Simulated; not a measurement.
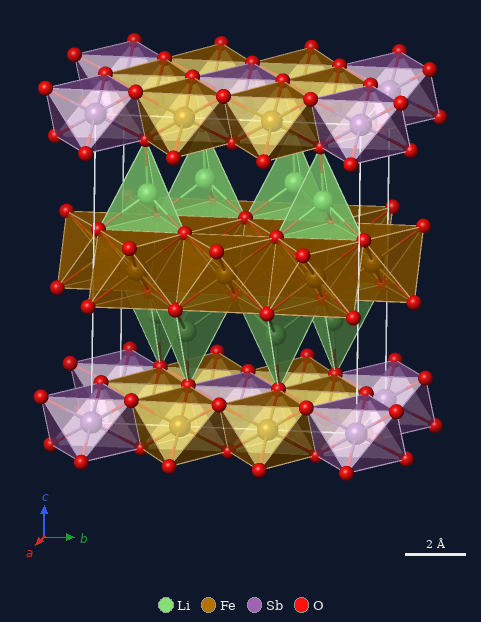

**Figure 1.** The structure as given in the input (polyhedral view of the cell 2 times as large as that of the calculation, set on its symmetry axes, seen slightly off an axis; polyhedra are completed across the faces of the cell). An atom can appear more than once, as a periodic image.

## Field-gradient calculation, with input and output: Li$_{4}$Fe$_{5}$SbO$_{12}$ (part 1 of 3)

- system: Li$_{4}$Fe$_{5}$SbO$_{12}$ (C2/m, 22 atoms in the cell)
- method: DFT, PBE, plane-wave PAW, default files, scalar-relativistic, spin-polarised

The structure derives from a Materials Project entry. It belongs to a series of runs on one base structure; here: antiparallel start moments. Figures and captions count atoms from 1; the log counts them from 0 in places.

**Output**
```
Warning: where an SCF of this run starts from atoms to list the orders of its open shells, Fe (sites 4, 5, 6, from 0) starts with 4.00 μB on its 3d shell, in the place of the 5.00 μB that the deck gives it: its open shells can hold no more by Hund's first rule. To start from spheres of the given moment, type scf.initial_density.shell_occupations: []
Warning: where an SCF of this run starts from atoms to list the orders of its open shells, Fe (sites 7, 8, from 0) starts with -4.00 μB on its 3d shell, in the place of the -5.00 μB that the deck gives it: its open shells can hold no more by Hund's first rule. To start from spheres of the given moment, type scf.initial_density.shell_occupations: []
Sb: output.efg is read without spin–orbit coupling, which moves field gradients at and beside such atoms by some per cent and up to a factor of two; PAW files take it under magnetization.noncollinear and magnetization.spin_orbit
Engine: dft, aarch64-unknown-linux-gnu
Pseudopotentials: kind: paw
Pseudopotential: Li, paw, valence charge 3, recommended cutoff 420 eV (normal), Li.paw
Pseudopotential: Fe, paw, valence charge 16, recommended cutoff 420 eV (normal), Fe.paw
Pseudopotential: Sb, paw, valence charge 15, recommended cutoff 420 eV (normal), Sb.paw
Pseudopotential: O, paw, valence charge 6, recommended cutoff 420 eV (normal), O.paw
Functional definition: PBE
  parameter kappa = 0.804
  parameter beta = 0.06672455060314922
  exchange = pbe_x(kappa = kappa, mu = beta*pi^2/3)
  correlation = pbe_c(beta = beta)
Crystal: 22 atoms, lattice volume = 242.884 Å³
Basis set: ecut = 420 eV, 4737 PW (Γ), exchange–correlation on 72×72×144 points (8 copies of the dense FFT grid, shifted against one another)
Bands: 124, of which v1, the nominal top of the filled ones, is band 90 counted from 1 (89 counted from 0)
Symmetry: 2 space group operations
Space group: C2 (ITA 5), of the structure as read, at distance tolerance 6.2e-5 Å
Magnetic group: BNS 5.13 (UNI 20), of the structure as read, at distance tolerance 6.2e-5 Å
k-points: 78 of 256 (time reversal used)
Non-local potential: Li, projectors of the file, l = 0: 3, l = 1: 2, l = 2: 1
Non-local potential: Fe, projectors of the file, l = 0: 3, l = 1: 2, l = 2: 3, l = 3: 1
Non-local potential: Sb, projectors of the file, l = 0: 2, l = 1: 2, l = 2: 2, l = 3: 2
Non-local potential: O, projectors of the file, l = 0: 2, l = 1: 2, l = 2: 1
PAW form: soft (Blöchl's): semilocal exchange-correlation on the pseudo side does not see the compensation charge
PAW one-centre angular grid: Li, 110 points (default); XC on 64 Gauss nodes
PAW one-centre angular grid: Fe, 590 points (default); XC on 64 Gauss nodes
PAW one-centre angular grid: Sb, 590 points (default); XC on 64 Gauss nodes
PAW one-centre angular grid: O, 110 points (default); XC on 64 Gauss nodes
Initial density: superposition of atomic densities (chi_scale 0.1, normalization cell, long waves kept (reshape's long-wave potential 0.94 eV rms))
Starting moments: Σ|m| = 25 μB on 5 of 22 sites
Initial wavefunctions: pseudopotential atomic-orbital guess
Functional: x = pbe(κ = 0.804, μ = 0.2195149727645171), c = pbe(β = 0.06672455060314922)
SCF iter   1: F=—  HF=-36524.688917 eV  |F-HF|=—  |Δ(HF+E_count)|=         —  Δρ=1.14e-1 (↑1.01e-1 ↓1.14e-1)  dr2=2.40e2  dr2_m=4.73e0  M=3.227 μB ∫|m|=14.977 μB  β_m=0.30  ethr=3.10e-3  ⟨swp⟩=5.7  Hψ=73418  notcnv=0  defer=547
Mixer restart at iter 1: flushing history
preconditioner: auto → Kerker (q_TF=auto, 2.593 Å⁻¹)  [metal: Δε(μ)=0.002 eV  Ē_g=14.022 eV  σ=0.050 eV  W_gap=0.01  n_scr=68 (ndim 8)  ℏωp=27.3 eV  f_vac=0.044  D(μ)=25.93/eV (n_scr^D=356)]
spin=Collinear: Kerker preconditioning applied to the charge; magnetization (m = ρ↑ − ρ↓) channel mixes plain (no charge-response kernel on spin).
SCF iter   2: F=—  HF=-36521.118947 eV  |F-HF|=—  |Δ(HF+E_count)|=    3.57e0  Δρ=4.45e-2 (↑4.44e-2 ↓4.45e-2)  dr2=5.11e1  dr2_m=2.44e0  M=3.824 μB ∫|m|=15.889 μB  β_m=0.35  ethr=3.10e-3  ⟨swp⟩=3.0  Hψ=39334  notcnv=0  defer=3350
SCF iter   3: F=—  HF=-36518.737973 eV  |F-HF|=—  |Δ(HF+E_count)|=    2.38e0  Δρ=3.23e-2 (↑3.23e-2 ↓3.22e-2)  dr2=2.75e1  dr2_m=1.47e0  M=4.020 μB ∫|m|=15.741 μB  β_m=0.43  ethr=3.10e-3  ⟨swp⟩=2.0  Hψ=23507  notcnv=0  defer=3326
SCF iter   4: F=—  HF=-36516.304616 eV  |F-HF|=—  |Δ(HF+E_count)|=    2.43e0  Δρ=3.66e-2 (↑3.40e-2 ↓3.66e-2)  dr2=4.87e0  dr2_m=2.08e0  M=4.655 μB ∫|m|=15.130 μB  β_m=0.49  ethr=3.10e-3  ⟨swp⟩=2.4  Hψ=30261  notcnv=0  defer=3274
SCF iter   5: F=—  HF=-36516.338053 eV  |F-HF|=—  |Δ(HF+E_count)|=   3.34e-2  Δρ=2.65e-2 (↑2.26e-2 ↓2.65e-2)  dr2=2.10e0  dr2_m=8.39e-1  M=4.813 μB ∫|m|=14.785 μB  β_m=0.77  ethr=2.72e-3  ⟨swp⟩=2.1  Hψ=26014  notcnv=0  defer=3244
SCF iter   6: F=—  HF=-36516.708115 eV  |F-HF|=—  |Δ(HF+E_count)|=   3.70e-1  Δρ=1.34e-2 (↑1.34e-2 ↓1.34e-2)  dr2=2.27e0  dr2_m=1.01e-1  M=4.477 μB ∫|m|=13.889 μB  β_m=0.68  ethr=1.17e-3  ⟨swp⟩=2.5  Hψ=35905  notcnv=0  defer=3263
SCF iter   7: F=—  HF=-36516.571184 eV  |F-HF|=—  |Δ(HF+E_count)|=   1.37e-1  Δρ=7.50e-3 (↑7.50e-3 ↓6.70e-3)  dr2=1.53e-1  dr2_m=6.76e-2  M=4.861 μB ∫|m|=14.775 μB  β_m=0.60  ethr=1.17e-3  ⟨swp⟩=2.0  Hψ=24020  notcnv=0  defer=3272
SCF iter   8: F=—  HF=-36516.586718 eV  |F-HF|=—  |Δ(HF+E_count)|=         —  Δρ=4.39e-3 (↑4.39e-3 ↓3.79e-3)  dr2=4.59e-2  dr2_m=2.53e-2  M=4.891 μB ∫|m|=14.797 μB  β_m=0.60  ethr=8.57e-5  ⟨swp⟩=2.0  Hψ=35585  notcnv=0  defer=3274
SCF iter   9: F=—  HF=-36516.595860 eV  |F-HF|=—  |Δ(HF+E_count)|=   9.14e-3  Δρ=3.50e-3 (↑3.50e-3 ↓2.62e-3)  dr2=4.34e-2  dr2_m=1.25e-2  M=4.914 μB ∫|m|=14.846 μB  β_m=0.80  ethr=2.56e-5  ⟨swp⟩=1.5  Hψ=21276  notcnv=0  defer=3274
SCF iter  10: F=—  HF=-36516.610615 eV  |F-HF|=—  |Δ(HF+E_count)|=   1.48e-2  Δρ=1.87e-3 (↑1.10e-3 ↓1.87e-3)  dr2=2.40e-2  dr2_m=1.86e-3  M=4.915 μB ∫|m|=14.881 μB  β_m=0.75  ethr=2.42e-5  ⟨swp⟩=2.0  Hψ=33908  notcnv=0  defer=3276
SCF iter  11: F=—  HF=-36516.612190 eV  |F-HF|=—  |Δ(HF+E_count)|=   1.58e-3  Δρ=1.21e-3 (↑1.21e-3 ↓1.03e-3)  dr2=2.05e-2  dr2_m=1.20e-3  M=4.925 μB ∫|m|=14.905 μB  β_m=0.80  ethr=1.34e-5  ⟨swp⟩=2.0  Hψ=34184  notcnv=0  defer=3274
SCF iter  12: F=—  HF=-36516.612476 eV  |F-HF|=—  |Δ(HF+E_count)|=   2.86e-4  Δρ=6.21e-4 (↑6.21e-4 ↓6.11e-4)  dr2=4.61e-3  dr2_m=2.78e-4  M=4.904 μB ∫|m|=14.866 μB  β_m=0.77  ethr=1.15e-5  ⟨swp⟩=2.0  Hψ=23732  notcnv=0  defer=3274
SCF iter  13: F=—  HF=-36516.612336 eV  |F-HF|=—  |Δ(HF+E_count)|=   1.40e-4  Δρ=3.75e-4 (↑3.06e-4 ↓3.75e-4)  dr2=1.00e-3  dr2_m=4.92e-5  M=4.891 μB ∫|m|=14.843 μB  β_m=0.83  ethr=2.57e-6  ⟨swp⟩=2.0  Hψ=33708  notcnv=0  defer=3274
SCF iter  14: F=—  HF=-36516.612301 eV  |F-HF|=—  |Δ(HF+E_count)|=   3.49e-5  Δρ=1.91e-4 (↑1.51e-4 ↓1.91e-4)  dr2=2.06e-4  dr2_m=2.55e-5  M=4.890 μB ∫|m|=14.838 μB  β_m=0.91  ethr=5.59e-7  ⟨swp⟩=2.0  Hψ=31715  notcnv=0  defer=3274
SCF iter  15: F=—  HF=-36516.612347 eV  |F-HF|=—  |Δ(HF+E_count)|=   4.54e-5  Δρ=1.31e-4 (↑1.31e-4 ↓1.23e-4)  dr2=1.02e-4  dr2_m=3.73e-6  M=4.889 μB ∫|m|=14.834 μB  β_m=0.89  ethr=1.15e-7  ⟨swp⟩=2.1  Hψ=32629  notcnv=0  defer=3274
SCF iter  16: F=—  HF=-36516.612352 eV  |F-HF|=—  |Δ(HF+E_count)|=   5.72e-6  Δρ=9.39e-5 (↑9.39e-5 ↓7.81e-5)  dr2=4.72e-5  dr2_m=1.81e-6  M=4.887 μB ∫|m|=14.831 μB  β_m=0.77  ethr=5.69e-8  ⟨swp⟩=2.0  Hψ=33267  notcnv=0  defer=3274
SCF iter  17: F=—  HF=-36516.612297 eV  |F-HF|=—  |Δ(HF+E_count)|=   5.49e-5  Δρ=4.29e-5 (↑4.29e-5 ↓4.11e-5)  dr2=1.42e-5  dr2_m=7.02e-7  M=4.887 μB ∫|m|=14.830 μB  β_m=0.89  ethr=2.64e-8  ⟨swp⟩=2.0  Hψ=29719  notcnv=0  defer=3274
SCF iter  18: F=—  HF=-36516.612297 eV  |F-HF|=—  |Δ(HF+E_count)|=   8.04e-7  Δρ=2.42e-5 (↑2.42e-5 ↓2.16e-5)  dr2=5.40e-6  dr2_m=2.01e-7  M=4.887 μB ∫|m|=14.831 μB  β_m=0.74  ethr=7.94e-9  ⟨swp⟩=2.0  Hψ=31577  notcnv=0  defer=3274
SCF iter  19: F=—  HF=-36516.612296 eV  |F-HF|=—  |Δ(HF+E_count)|=   4.45e-7  Δρ=1.53e-5 (↑1.53e-5 ↓1.25e-5)  dr2=1.05e-6  dr2_m=1.40e-7  M=4.888 μB ∫|m|=14.832 μB  β_m=0.71  ethr=3.02e-9  ⟨swp⟩=2.0  Hψ=33031  notcnv=0  defer=3274
SCF iter  20: F=—  HF=-36516.612296 eV  |F-HF|=—  |Δ(HF+E_count)|=   8.85e-8  Δρ=7.22e-6 (↑7.22e-6 ↓6.28e-6)  dr2=2.00e-7  dr2_m=5.18e-8  M=4.888 μB ∫|m|=14.832 μB  β_m=0.86  ethr=5.84e-10  ⟨swp⟩=2.0  Hψ=28837  notcnv=0  defer=3274
SCF iter  21: F=—  HF=-36516.612296 eV  |F-HF|=—  |Δ(HF+E_count)|=   7.71e-8  Δρ=4.29e-6 (↑3.40e-6 ↓4.29e-6)  dr2=1.19e-7  dr2_m=1.08e-8  M=4.888 μB ∫|m|=14.832 μB  β_m=0.90  ethr=1.12e-10  ⟨swp⟩=2.0  Hψ=33019  notcnv=0  defer=3274
SCF iter  22: F=—  HF=-36516.612296 eV  |F-HF|=—  |Δ(HF+E_count)|=   9.52e-9  Δρ=4.04e-6 (↑3.26e-6 ↓4.04e-6)  dr2=8.23e-8  dr2_m=3.83e-9  M=4.888 μB ∫|m|=14.832 μB  β_m=0.75  ethr=6.64e-11  ⟨swp⟩=2.0  Hψ=33014  notcnv=0  defer=3274
SCF iter  23: F=—  HF=-36516.612296 eV  |F-HF|=—  |Δ(HF+E_count)|=   1.80e-9  Δρ=5.04e-6 (↑5.04e-6 ↓2.31e-6)  dr2=1.29e-7  dr2_m=8.40e-9  M=4.888 μB ∫|m|=14.832 μB  β_m=0.81  ethr=4.60e-11  ⟨swp⟩=2.0  Hψ=33051  notcnv=0  defer=3274
SCF iter  24: F=-36516.612296 eV  HF=-36516.612296 eV  |F-HF|=1.17e-8  |Δ(HF+E_count)|=   3.65e-9  Δρ=1.33e-6 (↑1.33e-6 ↓1.25e-6)  dr2=1.36e-8  dr2_m=7.70e-10  M=4.888 μB ∫|m|=14.832 μB  ethr=4.60e-11  ⟨swp⟩=12.0  Hψ=99715  notcnv=0
SCF 1 converged in 24 iterations: F = -36516.612296 eV  dr2 = 1.36e-8
  greatest PAW one-centre occupation: 1.003 electrons in one spin orbital (limit 2), on the Fe atom at site 4 (counted from 0), in its partial waves of l = 1
Initial density: read from a saved state, or passed on in memory by an earlier SCF of this step, an earlier step, the calling program or the single point that the run made first
Starting moments: Σ|m| = 25 μB on 5 of 22 sites; this step starts from the density that it was given
Initial wavefunctions: those read from a saved state, or passed on in memory by an earlier step or the calling program
iter 1 solved again at ethr=7.63e-12 eV; its pass at ethr=5.59e-7 eV (dr2=1.37e-8 eV) is discarded
SCF iter   1: F=—  HF=-36516.612296 eV  |F-HF|=—  |Δ(HF+E_count)|=         —  Δρ=1.33e-6 (↑1.33e-6 ↓1.25e-6)  dr2=1.37e-8  dr2_m=7.69e-10  M=4.888 μB ∫|m|=14.832 μB  ethr=7.63e-12  ⟨swp⟩=1.0  Hψ=73942  notcnv=0
preconditioner: auto → none  [metal: Δε(μ)=0.052 eV  Ē_g=12.660 eV  σ=0.050 eV  W_gap=0.25  n_scr=68 (ndim 8)  ℏωp=26.2 eV  f_vac=0.155  D(μ)=3.35/eV (n_scr^D=22)]
SCF iter   2: F=—  HF=-36516.612296 eV  |F-HF|=—  |Δ(HF+E_count)|=   1.79e-7  Δρ=1.82e-5 (↑1.82e-5 ↓1.63e-5)  dr2=3.22e-6  dr2_m=1.24e-7  M=4.887 μB ∫|m|=14.831 μB  β_m=0.30  ethr=7.63e-12  ⟨swp⟩=4.0  Hψ=45807  notcnv=0
SCF iter   3: F=—  HF=-36516.612300 eV  |F-HF|=—  |Δ(HF+E_count)|=   3.17e-6  Δρ=7.78e-5 (↑7.78e-5 ↓7.32e-5)  dr2=6.51e-5  dr2_m=2.73e-6  M=4.889 μB ∫|m|=14.835 μB  β_m=0.18  ethr=7.63e-12  ⟨swp⟩=3.0  Hψ=50537  notcnv=0  recentre
SCF iter   4: F=—  HF=-36516.612296 eV  |F-HF|=—  |Δ(HF+E_count)|=   3.34e-6  Δρ=5.25e-6 (↑5.25e-6 ↓4.14e-6)  dr2=2.67e-7  dr2_m=1.41e-8  M=4.887 μB ∫|m|=14.832 μB  β_m=0.12  ethr=7.63e-12  ⟨swp⟩=3.0  Hψ=43981  notcnv=0
SCF iter   5: F=-36516.612296 eV  HF=-36516.612296 eV  |F-HF|=5.60e-10  |Δ(HF+E_count)|=   1.53e-8  Δρ=3.13e-7 (↑3.13e-7 ↓2.83e-7)  dr2=6.49e-10  dr2_m=5.57e-11  M=4.888 μB ∫|m|=14.832 μB  ethr=7.63e-12  ⟨swp⟩=1.0  Hψ=48319  notcnv=0
SCF 2 converged in 5 iterations: F = -36516.612296 eV  dr2 = 6.49e-10
WARN: the run takes no state from an SCF towards the filling of the open d shells in which the orbitals that avoid the neighbouring atoms hold both spins ahead of the others, with the run's symmetry operations kept: the memory left no room for the minimisation of its SCF, so that no field was tried
SCF converged after 24 iterations
Magnetization: 4.8876 μB (91.9438 up, 87.0562 down)
Absolute magnetization: 14.8393 μB (∫|ρ↑−ρ↓|, with the PAW one-centre terms)
Spin contamination: 5.3573 ħ² per cell (⟨S²⟩ above its minimum at these occupations)
Per-site moments (μB) at R_I (Å): [(0.0018453273118352053, 0.8307034132356201), (0.0018453273118352437, 0.8307034132356204), (0.0033055946365026837, 0.8307034132356201), (0.0033055946365024864, 0.8307034132356204), (3.647171405174526, 0.8404650743637095), (0.9225800897676399, 0.8084801565543532), (3.6066875134105105, 0.826612086830905), (-0.9174808328184146, 0.8084801565543532), (-3.52873261661036, 0.8404650743637095), (7.153614662969328e-5, 0.833057073900728), (0.0027344049704937723, 0.8185809480989539), (0.002734404970493498, 0.818580948098954), (0.13382468019766702, 0.8307034132356204), (0.13382468019766677, 0.8307034132356201), (0.12083581000775617, 0.8266120868309053), (0.00022183909961261993, 0.8084801565543532), (0.00022183909961192417, 0.8084801565543533), (0.1208358100077559, 0.826612086830905), (0.11360938517444126, 0.8307034132356204), (0.11360938517444137, 0.8307034132356201), (-0.002191180915727907, 0.8185809480989539), (-0.0021911809157272246, 0.818580948098954)]
Free energy (F): -36516.612296 eV
Harris-Foulkes:  -36516.612296 eV  (|F-HF|=1.17e-8)
Internal energy: -36516.581873 eV  (E = F + TS)
E sigma→0 (E₀):  -36516.597084 eV
Entropy (-TS):   -0.030424 eV (-1.383 meV/atom)
Fermi energy:    8.244808 eV
--- Per-component energies (eV) ---
  E_band       = -2509.619301
  E_kinetic    = 4095.090256
  E_local      = -24878.560522  (includes V_loc(G=0)·N_el)
  E_nonlocal   = 1929.351417
  E_hartree    = 10417.400989
  E_xc         = -1644.137391
  E_vxc        = -2024.318940  (∫ρ·V_xc dr)
  E_paw        = -13390.279830  (= ΣΔE_a)
  E_vpaw       = -2466.020122  (= ΣTr[D̂ρ^β])
  E_aug_tail   = 0.032734  (compensation charges beyond the density's cutoff)
  E_ewald      = -13045.479526
  E_smearing   = -0.030424  (= −TS)
  E_closure    = 0.000000  (closes the sum)
  Σ components = -36516.612296   (vs F -36516.612296, Δ=0.00e0)
--- Forces (eV/Å), atoms counted from 1 ---
  atom   1  Li     0.06247941     0.02449289     0.03276971
  atom   2  Li    -0.06247941     0.02449289    -0.03276971
  atom   3  Li     0.05033200    -0.04167127     0.03449787
  atom   4  Li    -0.05033200    -0.04167127    -0.03449787
  atom   5  Fe     0.00000000    -0.10005990    -0.00000000
  atom   6  Fe     0.00000000    -0.14736057    -0.00000000
  atom   7  Fe    -0.00000000    -0.07891316     0.00000000
  atom   8  Fe    -0.00000000     0.14641946     0.00000000
  atom   9  Fe    -0.00000000    -0.03426990     0.00000000
  atom  10  Sb     0.00000000     0.00118144    -0.00000000
  atom  11  O      0.30357853    -0.40836880    -0.06940096
  atom  12  O     -0.30357853    -0.40836880     0.06940096
  atom  13  O     -0.03227563     0.20378829     0.31532977
  atom  14  O      0.03227563     0.20378829    -0.31532977
  atom  15  O     -0.13077958     0.14039365    -0.44048726
  atom  16  O     -0.56991407    -0.00086616    -0.26873708
  atom  17  O      0.56991407    -0.00086616     0.26873708
  atom  18  O      0.13077958     0.14039365     0.44048726
  atom  19  O     -0.21317999    -0.22106176     0.39602983
  atom  20  O      0.21317999    -0.22106176    -0.39602983
  atom  21  O      0.30326397     0.40980134    -0.06981565
  atom  22  O     -0.30326397     0.40980134     0.06981565
  max |Σ_I F_I| component: 1.37e-5 eV/Å
--- Stress (GPa, compression-positive) ---
       -2.630348       0.000000      -0.247016
        0.000000      -3.003710      -0.000000
       -0.246985      -0.000000      -3.629686
  P = ⅓ Tr σ = -3.0879 GPa (-30.879 kbar)
```
